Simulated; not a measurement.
Consider CrCuO2 (R-3m), space group R-3m.

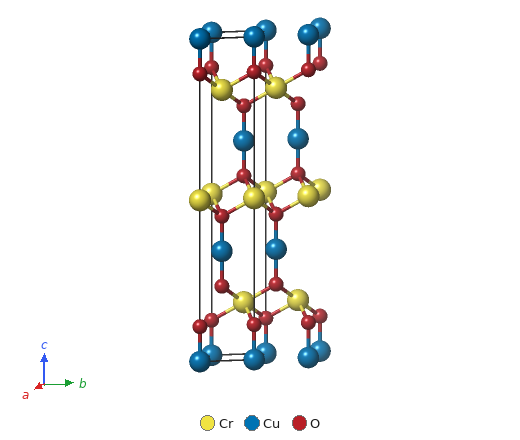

The structure (chromium yellow, copper blue, oxygen red). 1×2×1 conventional cells are drawn. Some periodic images of atoms are drawn too.

Symmetry: R-3m, No. 166, trigonal system. The conventional cell has a = 2.990 Å, b = 2.990 Å, c = 17.030 Å, α = 90.00°, β = 90.00°, γ = 120.00°. Nearest to Cr lie 6 O at 1.99 Å. Nearest to Cu lie 2 O at 1.85 Å. Nearest to O lie 1 Cu at 1.85 Å and 3 Cr at 1.99 Å. Farther neighbours and most contacts between anions are not listed.

```cif
data_structure
_symmetry_space_group_name_H-M 'P 1'
_symmetry_Int_Tables_number 1
_cell_length_a 5.9335
_cell_length_b 5.9335
_cell_length_c 5.9335
_cell_angle_alpha 29.192
_cell_angle_beta 29.192
_cell_angle_gamma 29.192
_cell_volume 43.97
loop_
_atom_site_label
_atom_site_type_symbol
_atom_site_fract_x
_atom_site_fract_y
_atom_site_fract_z
_atom_site_occupancy
Cr1 Cr 0.50000 0.50000 0.50000 1
Cu2 Cu 0.00000 0.00000 0.00000 1
O3 O 0.10849 0.10849 0.10849 1
O4 O 0.89151 0.89151 0.89151 1
```

Level of theory: DFT PBEsol+U, scalar-relativistic, plane waves, PAW. Settings: cutoff 420 eV, 9×9×9 k-mesh, Gaussian occupations, smearing width 0.02 eV, collinear spin, U eff Cr: 3.7, Cu: 4.0 eV, Hubbard terms Cr d U_eff 3.7 eV; Cu d U_eff 4 eV, starting moments 2.74 0 0 0 μB. The run is spin-polarised. The ferromagnetic order comes from parallel starting moments and need not be the ground state. A phonon run warned that its eigensolver left some bands unconverged in a pass.

What does the calculation give for the Born charge (rows field, columns displacement)?

Neutrality makes the Born charges add up to zero. The most electronegative element, O, alone carries negative charge. Symmetry leaves 3 kinds of site among the 4 atoms, and equivalent atoms share their principal values. Mean Born charge (rows field, columns displacement): Cr1 3.07, Cu2 0.88, O3 -1.97 e.

Born charge (rows field, columns displacement) (e), principal values of the symmetric part by kind of site:

| atom | atoms with these values | low | middle | high | mean |
| --- | --- | --- | --- | --- | --- |
| Cr1 | 1 | 1.98 | 3.61 | 3.61 | 3.07 |
| Cu2 | 1 | 0.53 | 0.53 | 1.58 | 0.88 |
| O3 | 2 | -2.07 | -2.07 | -1.78 | -1.97 |

In full for Cr1:

```
3.61 0.00 0.00
0.00 3.61 0.00
0.00 0.00 1.98
```

The run (DFPT phonons, PBEsol+U, spin-polarised, CrCuO2, 4 atoms, k-mesh 9×9×9, cutoff 420 eV) took 9.2 min on 4 threads of Arm Neoverse N1, shared host.

[Logs are printed without paths, hosts, clocks, repeated set-up lines and the standing remarks that a program may print on its own settings, such as how far it seeks lower states.]

[Hosts, paths, dates, database ids (printed as entryN), source tags and the programs' standing remarks are cut or masked in the printed files.]
